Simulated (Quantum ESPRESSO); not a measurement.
## NaCl: heat capacity C_V against temperature, fitted and tested on a withheld row

The database entry behind the starting cell differs from later determinations by our own check (an axis about 0.4 % short against later determinations), so it need not match the best structure at ambient conditions.

System: NaCl, 1 Na and 1 Cl in the cell, space group Fm-3m. Cell as run: a = 3.865, b = 3.865, c = 3.865 Å, angles 60.0, 60.0, 60.0°, 2 atoms. From the study “NaCl (Fm-3m): phonons by linear response”.

Method: DFT LDA, scalar-relativistic, plane waves, PseudoDojo norm-conserving pseudopotentials (Quantum ESPRESSO 7.5). Settings shared by all rows: cutoff 97 Ry, 8×8×8 k-mesh, fixed occupations, 4×4×4 q-mesh, acoustic sum rule “simple”, DOS mesh 14×14×14. These are harmonic frequencies at zero temperature: anharmonic shifts and linewidths and thermal expansion are left out.

Harmonic thermodynamic functions per atom, summed over the density of states scaled to three modes an atom; melting is ignored.

Computed values, one withheld:

```csv
temperature (K),heat capacity C_V (J/mol-atom/K)
0,0.00
50,7.06
100,16.62
200,22.34
300,23.73
400,?
500,24.50
600,24.63
700,24.71
800,24.77
900,24.80
1000,24.83
```

Q: Fit the rows given and predict the heat capacity C_V at temperature = 400 K.

**Law.** At high temperature the harmonic heat capacity approaches 3R as C_V = 3R (1 − Θ²/20T² + b/T⁴), a parabola in 1/T², with Θ the second-moment Debye temperature. Only rows above 0.85 × 3R are used. In symbols, C_V = c0 + c1 w + c2 w², w = 10⁴/T², with heat capacity C_V in J/mol-atom/K.

**Fit.** Least squares on 8 rows gives c0 = 24.9419, c1 = -11.287 and c2 = 3.5153.

```csv
temperature (K),w,computed,fit,computed − fit
200,0.25,22.34,22.340,0.000
300,0.11111,23.73,23.731,-0.001
500,0.04,24.50,24.496,0.004
600,0.027778,24.63,24.631,-0.001
700,0.020408,24.71,24.713,-0.003
800,0.015625,24.77,24.766,0.004
900,0.012346,24.80,24.803,-0.003
1000,0.01,24.83,24.829,0.001
```

The intercept, 24.94, stands against 3R = 24.94 J/(mol K). From the linear term, Θ = √(−20 × 10⁴ c1 / c0) = 301 K.

**Prediction.** At temperature = 400 K, w = 0.0625, so the law predicts 24.250 J/mol-atom/K. The computed value is 24.25 J/mol-atom/K, within one unit of its last digit of the prediction. The row lies between fitted rows, so this is an interpolation. The miss is of the size of the rounding of the printed values.

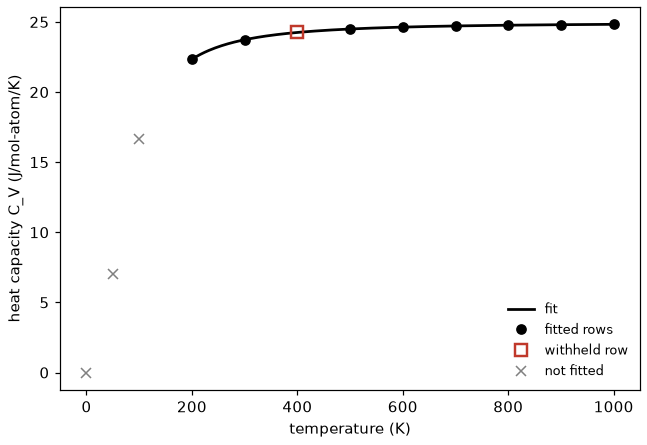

The rows, the fitted law and the withheld row.

Measured cost of this study's runs, whether or not they are used above (LDA, NaCl, 2 atoms, k-mesh 8×8×8, cutoff 97 Ry), on shared hosts:

| program | run | q-mesh | hardware | wall time |
| --- | --- | --- | --- | --- |
| Quantum ESPRESSO's pw.x | SCF | – | 4 MPI ranks of Arm Neoverse V2 | 6.7 s |
| Quantum ESPRESSO's ph.x | phonons by linear response | 4×4×4 | 4 MPI ranks of Arm Neoverse V2 | 42 min |
| Quantum ESPRESSO's matdyn.x | phonon density of states | 4×4×4 | 1 thread of Arm Neoverse V2 | 5.3 s |

Each time is that of one step. Some steps read the files of earlier runs, which need not all be listed here.

[Host names and launcher messages were left out of these logs when they were recorded.]

[Logs are printed without paths, hosts, clocks, repeated set-up lines and the standing remarks that a program may print on its own settings, such as how far it seeks lower states.]

[Hosts, paths, dates, database ids (printed as entryN), source tags and the programs' standing remarks are cut or masked in the printed files.]
